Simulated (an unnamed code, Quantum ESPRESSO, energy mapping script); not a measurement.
# Spin model of VS2 from collinear orders

Wanted: the magnetic order of VS2, its couplings and an estimate of its ordering temperature, by PBE+U (3.2 eV), QE, GBRV.

Main program and level: Quantum ESPRESSO 7.5; PBE with U = 3.2 eV on V d, ortho-atomic projectors; plane waves, U on orthogonalised atomic orbitals unless named otherwise, collinear spin, no spin–orbit coupling.

### 1. Set-up

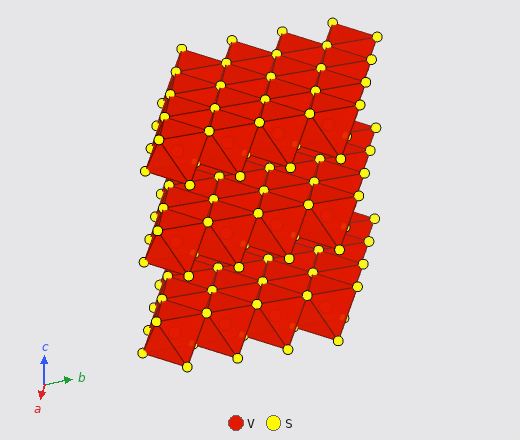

The starting structure, seen slightly off an axis (vanadium red, sulfur yellow). 3×3×2 cells are drawn. Some periodic images of atoms are drawn too.

The cell comes from a database of computed structures, and need not be the one that the compound takes in experiment.

The U corrects the self-interaction that lets semilocal functionals spread d and f electrons too far. Its value here is typed, not computed. These runs use Quantum ESPRESSO.

### 2. Which atoms carry moments

One run in the crystal's own cell, under PBE with U = 2.56 eV on V d, ortho-atomic projectors, Quantum ESPRESSO with GBRV potentials, shows which elements keep a moment. Transition or f elements with 0.3 μB or more enter the spin model; moments induced on other atoms do not.

File pw.in:

```
&control
  calculation = 'scf'
  prefix = 'pw'
  outdir = './tmp/'
  pseudo_dir = './pseudo/'
  verbosity = 'low'
/
&system
  ibrav = 0
  nat = 3
  ntyp = 2
  ecutwfc = 45
  ecutrho = 360
  nbnd = 22
  occupations = 'smearing'
  smearing = 'fd'
  degauss = 0.00367493
  nspin = 2
  starting_magnetization(1) = 0.1538
/
&electrons
  conv_thr = 7.5e-09
  electron_maxstep = 120
  mixing_beta = 0.3
  mixing_mode = 'plain'
/
ATOMIC_SPECIES
  V 50.9415 V.upf
  S 32.0600 S.upf
CELL_PARAMETERS angstrom
  3.26966523 0.00000000 0.00000000
  -1.63483261 2.83161315 0.00000000
  0.00000000 0.00000000 5.93307177
ATOMIC_POSITIONS crystal
  V 0.00000000 0.00000000 0.00000000
  S 0.66666667 0.33333333 0.76062333
  S 0.33333333 0.66666667 0.23937667
K_POINTS automatic
  7 7 4 0 0 0
HUBBARD {ortho-atomic}
U V-3d 2.56
```

Started as:

```
OMP_NUM_THREADS=1 mpirun -n 4 pw.x -nk 4 -in pw.in > pw.out
```

The log of the run:

```text
Program PWSCF v.7.5 starts
[...]
unit-cell volume          =     370.6922 (a.u.)^3
     number of atoms/cell      =            3
[...]
number of electrons       =        25.00
     number of Kohn-Sham states=           22
     kinetic-energy cutoff     =      45.0000  Ry
     charge density cutoff     =     360.0000  Ry
     scf convergence threshold =      7.5E-09
[...]
Exchange-correlation=  SLA  PW   PBX  PBC
[...]
Hubbard projectors: ortho-atomic
     Hubbard parameters of DFT+U (Dudarev formulation) in eV:
[...]
atomic species   magnetization
[...]
12 Sym. Ops., with inversion, found
[...]
number of k points=    28  Fermi-Dirac smearing, width (Ry)=  0.0037
[...]
Number of occupied Hubbard levels =    3.0000
     Atomic wfc used for Hubbard projectors are orthogonalized
[...]
iteration #  1     ecut=    45.00 Ry     beta= 0.30
[...]
Number of occupied Hubbard levels =    3.2842
[...]
total energy              =    -193.20828628 Ry
     estimated scf accuracy    <       0.21359295 Ry
     total magnetization       =     1.02 Bohr mag/cell
     absolute magnetization    =     1.92 Bohr mag/cell
     iteration #  2     ecut=    45.00 Ry     beta= 0.30
[...]
total energy              =    -193.20971987 Ry
     estimated scf accuracy    <       0.37523519 Ry
     total magnetization       =     1.30 Bohr mag/cell
     absolute magnetization    =     2.27 Bohr mag/cell
     iteration #  3     ecut=    45.00 Ry     beta= 0.30
[...]
total energy              =    -193.25542488 Ry
     estimated scf accuracy    <       0.04249438 Ry
     total magnetization       =     1.03 Bohr mag/cell
     absolute magnetization    =     1.85 Bohr mag/cell
[...]
total energy              =    -193.26401123 Ry
[...]
iteration # 18     ecut=    45.00 Ry     beta= 0.30
[...]
total energy              =    -193.26401266 Ry
     estimated scf accuracy    <       0.00000002 Ry
     total magnetization       =     1.03 Bohr mag/cell
     absolute magnetization    =     1.84 Bohr mag/cell
     iteration # 19     ecut=    45.00 Ry     beta= 0.30
[...]
Magnetic moment per site  (integrated on atomic sphere of radius R)
[...]
eigenvalues:
       0.382  0.382  0.505  0.505  0.825
     eigenvectors (columns):
      -0.000 -0.000  0.000  0.000 -1.000
      -0.035 -0.061 -0.519 -0.852 -0.000
[...]
occupation matrix ns (before diag.):
[...]
SPIN  2
     eigenvalues:
[...]
eigenvectors (columns):
[...]
occupation matrix ns (before diag.):
[...]
0.000 -0.000  0.110  0.222 -0.000
       0.000  0.110  0.000 -0.000  0.222
     Number of occupied Hubbard levels =    3.7171
 ------ SPIN UP ------------
          k = 0.0000 0.0000 0.0000 (  1907 PWs)   bands (ev):
   -57.3617 -31.2309 -31.2309 -31.0207  -5.9833  -4.3100   2.2215   5.1213
     5.1213   7.1017   7.5396   7.5396   7.7563   8.6461   8.6461  11.3704
    11.3704  14.6971  15.3025  17.9659  17.9659  18.5982
          k = 0.0000 0.0000 0.1378 (  1902 PWs)   bands (ev):
   -57.3617 -31.2309 -31.2309 -31.0207  -5.8842  -4.4940   2.6435   5.1286
[...]
11.4523  14.7445  16.1346  17.9546  17.9546  18.2525
          k = 0.0000 0.0000-0.2755 (  1944 PWs)   bands (ev):
[...]
11.5334  14.8677  16.9197  17.9379  17.9379  18.3940
          k = 0.0000 0.1650 0.0000 (  1915 PWs)   bands (ev):
[...]
k = 0.0000 0.1650-0.2755 (  1896 PWs)   bands (ev):
[...]
k = 0.0000 0.3299-0.2755 (  1892 PWs)   bands (ev):
[...]
k =-0.1429 0.4124-0.1378 (  1884 PWs)   bands (ev):
[...]
------ SPIN DOWN ----------
[...]
k = 0.2857 0.4949 0.0000 (  1895 PWs)   bands (ev):
[...]
k = 0.2857 0.4949 0.1378 (  1886 PWs)   bands (ev):
[...]
k = 0.0000 0.3299-0.1378 (  1892 PWs)   bands (ev):
[...]
k = 0.0000 0.4949-0.1378 (  1878 PWs)   bands (ev):
[...]
12.4133  14.1628  15.4989  16.2822  17.3666  18.5755
          k =-0.1429 0.4124-0.1378 (  1884 PWs)   bands (ev):
   -55.9752 -30.1581 -30.1013 -29.2334  -4.4909  -4.0830   3.4477   3.8425
     5.0834   5.3559   5.8686   6.2533   9.7401  10.0196  10.9300  11.4521
    12.2206  15.1115  16.8952  17.1365  17.4261  18.3048
     the Fermi energy is     8.3617 ev
!    total energy              =    -193.26401277 Ry
     estimated scf accuracy    <          1.1E-09 Ry
     smearing contrib. (-TS)   =      -0.00036475 Ry
     internal energy E=F+TS    =    -193.26364802 Ry
     The total energy is F=E-TS. E is the sum of the following terms:
     one-electron contribution =    -115.55190088 Ry
     hartree contribution      =      66.35985884 Ry
     xc contribution           =     -36.53371878 Ry
     ewald contribution        =    -107.71793824 Ry
     Hubbard energy            =       0.18005104 Ry
     total magnetization       =     1.03 Bohr mag/cell
     absolute magnetization    =     1.84 Bohr mag/cell
     convergence has been achieved in  19 iterations
=------------------------------------------------------------------------------=
   JOB DONE.
=------------------------------------------------------------------------------=
```

Elapsed: 19 s, on 4 MPI ranks of Arm Neoverse V2, shared host; peak memory 0.5 GiB; 77 s of CPU time.

Spin moment in the sphere by atom:

```tsv
atom	spin moment in the sphere (μB)
V1	1.19
S2	-0.16
S3	-0.16
```

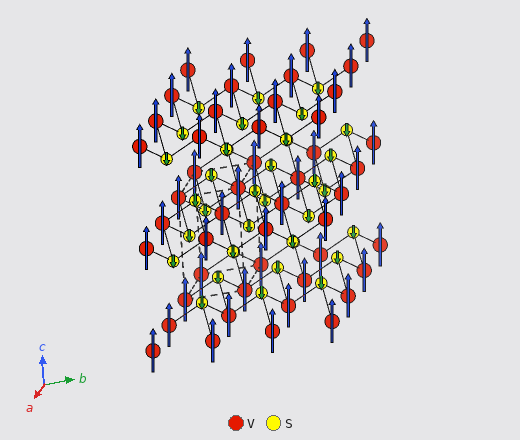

Spin moment in the sphere as arrows, the longest 1.19 μB. Up and down stand for the sign. Arrows give size and sign along the axis of quantisation, drawn up and down the page. Each arrow also spans its atom, so small moments look longer than they are. The two directions have two colours. Bonds to atoms that aren't drawn are left out. 3×3×2 cells are drawn. Some periodic images of atoms are drawn too.

The run ends ferromagnetic; V carries the moments.

### 3. Parallel start in cell A (6 atoms)

Each cell gets its own parallel run on the same mesh, so that most of the mesh error cancels in the differences.

The potential files are GBRV's for PBE; pw.x takes the functional from them.

File pw.in:

```
&control
  calculation = 'scf'
  prefix = 'pw'
  outdir = './tmp/'
  pseudo_dir = './pseudo/'
  verbosity = 'low'
/
&system
  ibrav = 0
  nat = 6
  ntyp = 2
  ecutwfc = 45
  ecutrho = 360
  nbnd = 39
  occupations = 'smearing'
  smearing = 'fd'
  degauss = 0.00367493
  nspin = 2
  starting_magnetization(1) = 0.1538
/
&electrons
  conv_thr = 1.5e-08
  electron_maxstep = 120
  mixing_beta = 0.3
  mixing_mode = 'plain'
/
ATOMIC_SPECIES
  V 50.9415 V.upf
  S 32.0600 S.upf
CELL_PARAMETERS angstrom
  -3.26966523 0.00000000 0.00000000
  0.00000000 5.66322630 0.00000000
  1.63483261 -2.83161315 -5.93307177
ATOMIC_POSITIONS crystal
  V 0.00000000 0.00000000 0.00000000
  V 0.50000000 0.50000000 0.00000000
  S 0.11968833 0.78635500 0.23937667
  S 0.61968833 0.28635500 0.23937667
  S 0.88031167 0.21364500 0.76062333
  S 0.38031167 0.71364500 0.76062333
K_POINTS automatic
  7 4 7 0 0 0
HUBBARD {ortho-atomic}
U V-3d 3.2
```

The log of the run:

```text
[banner, memory and clock lines left out]
Program PWSCF v.7.5 starts
[...]
unit-cell volume          =     741.3843 (a.u.)^3
     number of atoms/cell      =            6
[...]
number of electrons       =        50.00
     number of Kohn-Sham states=           39
     kinetic-energy cutoff     =      45.0000  Ry
     charge density cutoff     =     360.0000  Ry
     scf convergence threshold =      1.5E-08
[...]
Exchange-correlation=  SLA  PW   PBX  PBC
[...]
Hubbard projectors: ortho-atomic
     Hubbard parameters of DFT+U (Dudarev formulation) in eV:
[...]
atomic species   magnetization
[...]
4 Sym. Ops., with inversion, found
[...]
number of k points=   104  Fermi-Dirac smearing, width (Ry)=  0.0037
[...]
Number of occupied Hubbard levels =    6.0000
     Atomic wfc used for Hubbard projectors are orthogonalized
[...]
iteration #  1     ecut=    45.00 Ry     beta= 0.30
[...]
Number of occupied Hubbard levels =    6.5278
[...]
total energy              =    -386.31883956 Ry
     estimated scf accuracy    <       0.42936486 Ry
     total magnetization       =     2.05 Bohr mag/cell
     absolute magnetization    =     4.12 Bohr mag/cell
     iteration #  2     ecut=    45.00 Ry     beta= 0.30
[...]
total energy              =    -386.32717449 Ry
     estimated scf accuracy    <       0.76873528 Ry
     total magnetization       =     2.62 Bohr mag/cell
     absolute magnetization    =     4.87 Bohr mag/cell
     iteration #  3     ecut=    45.00 Ry     beta= 0.30
[...]
total energy              =    -386.41789557 Ry
     estimated scf accuracy    <       0.07679010 Ry
     total magnetization       =     2.08 Bohr mag/cell
     absolute magnetization    =     3.97 Bohr mag/cell
     iteration #  4     ecut=    45.00 Ry     beta= 0.30
[...]
total energy              =    -386.43166549 Ry
     estimated scf accuracy    <       0.01163878 Ry
     total magnetization       =     2.14 Bohr mag/cell
     absolute magnetization    =     4.20 Bohr mag/cell
     iteration #  5     ecut=    45.00 Ry     beta= 0.30
[...]
total energy              =    -386.43430083 Ry
     estimated scf accuracy    <       0.00174860 Ry
     total magnetization       =     2.13 Bohr mag/cell
     absolute magnetization    =     4.23 Bohr mag/cell
     iteration #  6     ecut=    45.00 Ry     beta= 0.30
[...]
total energy              =    -386.43465933 Ry
     estimated scf accuracy    <       0.00157848 Ry
     total magnetization       =     2.11 Bohr mag/cell
     absolute magnetization    =     4.22 Bohr mag/cell
     iteration #  7     ecut=    45.00 Ry     beta= 0.30
[...]
total energy              =    -386.43540068 Ry
     estimated scf accuracy    <       0.00085670 Ry
     total magnetization       =     2.11 Bohr mag/cell
     absolute magnetization    =     4.22 Bohr mag/cell
     iteration #  8     ecut=    45.00 Ry     beta= 0.30
[...]
total energy              =    -386.43612156 Ry
     estimated scf accuracy    <       0.00085658 Ry
     total magnetization       =     2.10 Bohr mag/cell
     absolute magnetization    =     4.20 Bohr mag/cell
     iteration #  9     ecut=    45.00 Ry     beta= 0.30
[...]
total energy              =    -386.43645380 Ry
     estimated scf accuracy    <       0.00077022 Ry
     total magnetization       =     2.10 Bohr mag/cell
     absolute magnetization    =     4.19 Bohr mag/cell
     iteration # 10     ecut=    45.00 Ry     beta= 0.30
[...]
total energy              =    -386.43169179 Ry
     estimated scf accuracy    <       0.00075452 Ry
     total magnetization       =     2.10 Bohr mag/cell
     absolute magnetization    =     4.18 Bohr mag/cell
[...]
total energy              =    -386.44037825 Ry
[...]
iteration # 19     ecut=    45.00 Ry     beta= 0.30
[...]
total energy              =    -386.44040640 Ry
     estimated scf accuracy    <       0.00000022 Ry
     total magnetization       =     2.05 Bohr mag/cell
     absolute magnetization    =     3.75 Bohr mag/cell
     iteration # 20     ecut=    45.00 Ry     beta= 0.30
[...]
total energy              =    -386.44040737 Ry
     estimated scf accuracy    <       0.00000026 Ry
     total magnetization       =     2.05 Bohr mag/cell
     absolute magnetization    =     3.75 Bohr mag/cell
     iteration # 21     ecut=    45.00 Ry     beta= 0.30
[...]
total energy              =    -386.44040714 Ry
     estimated scf accuracy    <       0.00000004 Ry
     total magnetization       =     2.05 Bohr mag/cell
     absolute magnetization    =     3.74 Bohr mag/cell
     iteration # 22     ecut=    45.00 Ry     beta= 0.30
[...]
total energy              =    -386.44040750 Ry
     estimated scf accuracy    <       0.00000006 Ry
     total magnetization       =     2.05 Bohr mag/cell
     absolute magnetization    =     3.75 Bohr mag/cell
     iteration # 23     ecut=    45.00 Ry     beta= 0.30
[...]
Magnetic moment per site  (integrated on atomic sphere of radius R)
     atom   1 (R=0.298)  charge= 10.6589  magn=  1.2160
     atom   2 (R=0.298)  charge= 10.6589  magn=  1.2158
     atom   3 (R=0.298)  charge=  4.0043  magn= -0.1622
     atom   4 (R=0.298)  charge=  4.0043  magn= -0.1622
     atom   5 (R=0.298)  charge=  4.0043  magn= -0.1622
     atom   6 (R=0.298)  charge=  4.0043  magn= -0.1622
     End of self-consistent calculation
     =================== HUBBARD OCCUPATIONS ===================
     ------------------------ ATOM    1 ------------------------
     Tr[ns(  1)] (up, down, total) =   2.59136  1.09316  3.68452
     Atomic magnetic moment for atom   1 =   1.49820
     SPIN  1
     eigenvalues:
       0.349  0.351  0.499  0.500  0.892
     eigenvectors (columns):
       0.000 -0.005 -0.001  0.000 -1.000
      -0.264 -0.000  0.000 -0.965 -0.000
       0.000 -0.260 -0.965 -0.000  0.002
      -0.000  0.965 -0.260 -0.000 -0.005
       0.965  0.000  0.000 -0.264  0.000
     occupation matrix ns (before diag.):
       0.892  0.000 -0.001  0.003 -0.000
       0.000  0.489  0.000 -0.000  0.038
      -0.001  0.000  0.489  0.037 -0.000
       0.003 -0.000  0.037  0.361  0.000
[...]
SPIN  2
     eigenvalues:
[...]
eigenvectors (columns):
[...]
occupation matrix ns (before diag.):
[...]
------------------------ ATOM    2 ------------------------
     Tr[ns(  2)] (up, down, total) =   2.59126  1.09324  3.68451
     Atomic magnetic moment for atom   2 =   1.49802
     SPIN  1
     eigenvalues:
[...]
eigenvectors (columns):
[...]
occupation matrix ns (before diag.):
[...]
SPIN  2
     eigenvalues:
[...]
eigenvectors (columns):
[...]
occupation matrix ns (before diag.):
       0.094  0.000 -0.000 -0.000 -0.000
       0.000  0.282  0.000 -0.000  0.113
      -0.000  0.000  0.280  0.114  0.000
      -0.000 -0.000  0.114  0.218  0.000
      -0.000  0.113  0.000  0.000  0.219
     Number of occupied Hubbard levels =    7.3690
     Number of k-points >= 100: set verbosity='high' to print the bands.
     the Fermi energy is     8.3754 ev
!    total energy              =    -386.44040757 Ry
     estimated scf accuracy    <          7.2E-09 Ry
     smearing contrib. (-TS)   =      -0.00059665 Ry
     internal energy E=F+TS    =    -386.43981093 Ry
     The total energy is F=E-TS. E is the sum of the following terms:
     one-electron contribution =    -230.98652977 Ry
     hartree contribution      =     132.63648514 Ry
     xc contribution           =     -73.08451036 Ry
     ewald contribution        =    -215.43587648 Ry
     Hubbard energy            =       0.43062055 Ry
     total magnetization       =     2.05 Bohr mag/cell
     absolute magnetization    =     3.75 Bohr mag/cell
     convergence has been achieved in  23 iterations
```

Elapsed: 4.8 min, on 4 MPI ranks; peak memory 1.3 GiB.

Spin moment in the sphere by atom:

```tsv
atom	spin moment in the sphere (μB)
V1	1.22
V2	1.22
S3	-0.16
S4	-0.16
S5	-0.16
S6	-0.16
```

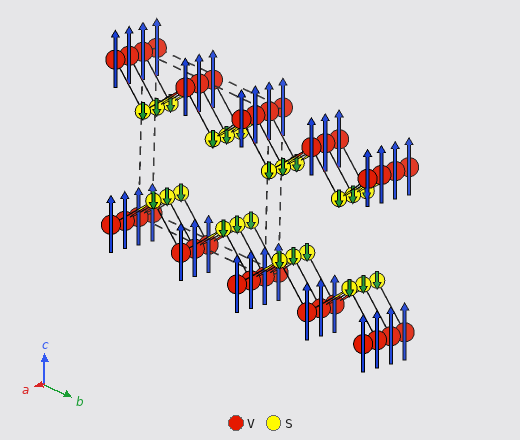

Spin moment in the sphere as arrows, the longest 1.22 μB. Up and down stand for the sign. Arrows give size and sign along the axis of quantisation, drawn up and down the page. Each arrow also spans its atom, so small moments look longer than they are. The two directions have two colours. Bonds to atoms that aren't drawn are left out. 3×2×1 cells are drawn. Some periodic images of atoms are drawn too.

The run ends ferromagnetic.

[end of part 1 of 3]

[Logs and program files are shortened in this print: banners, set-up blocks, solver, clock and traceback lines can be left out without a mark of their own.]

[Logs are printed without paths, hosts, clocks, repeated set-up lines and the standing remarks that a program may print on its own settings, such as how far it seeks lower states.]

[Hosts, paths, dates, database ids (printed as entryN), source tags and the programs' standing remarks are cut or masked in the printed files.]

[Where a cell is said to come from a database of computed structures, the database is the Materials Project.]
